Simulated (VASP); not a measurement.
# HfC: density of states

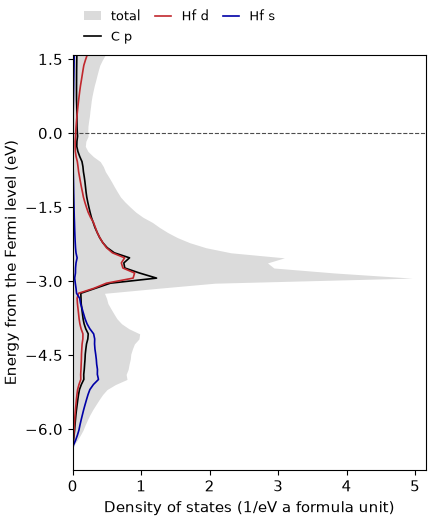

HfC, cubic, space group Fm3̄m (No. 225), with a = 4.638 Å. Calculated in VASP with the r²SCAN functional (a plane-wave cutoff of 520 eV and 17 × 17 × 17 k-points). The cell was relaxed with r²SCAN. Zero is the Fermi level.

At the Fermi level there are 0.22 states per eV and formula unit. By $\gamma = \pi^2 k_B^2 N(E_F)/3$ this means an electronic heat capacity of 0.52 mJ/(mol K²) times the temperature, before electron–phonon coupling raises it. The filled states reach without a break from zero down to about −6.3 eV and hold 6 electrons a formula unit. The run's other 10 electrons a formula unit lie deeper. The curves by orbital count only what lies inside spheres round the atoms. Spin–orbit coupling is left out; with Hf in the crystal it would split and shift some of these bands.

Run time: 1.7 min on 2 MPI ranks of Intel Xeon Platinum 8175M at 2.50GHz (Skylake/Cascade Lake), shared host (VASP, SCF and DOS, r2SCAN, HfC, 2 atoms, k-mesh 17×17×17, cutoff 520 eV).
